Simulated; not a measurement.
# Settings and their price: liquid (K,Li)2CO3 at 900 K (108 atoms)

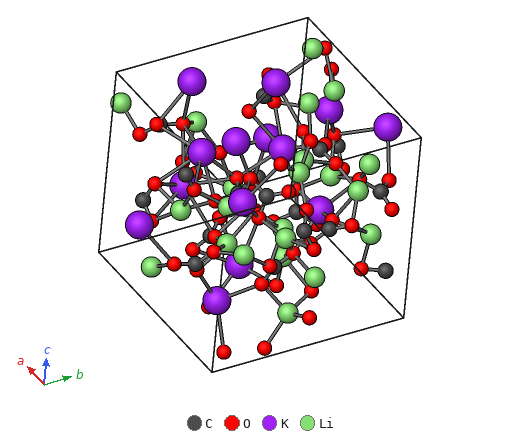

The cell (carbon dark grey, oxygen red, potassium purple, lithium green). Some periodic images of atoms are drawn too.

Density of this cell: 1.94 g/cm³. The cell holds 108 atoms: 18 C, 54 O, 14 K and 22 Li. Cell: a = 11.507 Å, b = 11.507 Å, c = 11.507 Å, α = 90.0°, β = 90.0°, γ = 90.0°. 14 K+, 22 Li+, 18 CO3 2- placed at random, at 1.94 g/cm³; overlaps pushed apart, then 10 ps at 1300 K with harmonic planar carbonate ions with charges +1 on C and -1 on O; Joung-Cheatham ions (J. Phys. Chem. B 112, 9020 (2008)); charges of ions scaled by 0.8. Snapshot after 20 ps at 900 K and fixed volume. The starting density is a measured one.

Geometry: as built.

Reference run: Kohn-Sham DFT, PBE, PAW (set soft_2), plane waves, cutoff 420 eV, Γ point, fixed occupations.

| Property | Result |
| --- | --- |
| r.m.s. force component | 2.162 eV/Å |
| pressure | 5.379 GPa |
| gap (highest filled to lowest empty level) | 2.521 eV |
| SCF cycles | 10 |
| time | 14 s on 8 threads of Arm Neoverse V1, shared host |

Variants, in no order:
A. functional RPBE
B. norm-conserving potentials (1240 eV)
C. functional HSE06
D. cutoff 200 eV
E. support functions medium

Q: Order the variants from the smallest to the largest r.m.s. change of the forces.

E, B, A, C, D.

| variant | Δ force, r.m.s. (meV/Å) | share of r.m.s. force (%) |
| --- | --- | --- |
| E. support functions medium | 5.37 | 0.248 |
| B. norm-conserving potentials (1240 eV) | 19.1 | 0.881 |
| A. functional RPBE | 113 | 5.22 |
| C. functional HSE06 | 429 | 19.9 |
| D. cutoff 200 eV | 652 | 30.1 |

[Hosts, paths, dates, database ids (printed as entryN), source tags and the programs' standing remarks are cut or masked in the printed files.]
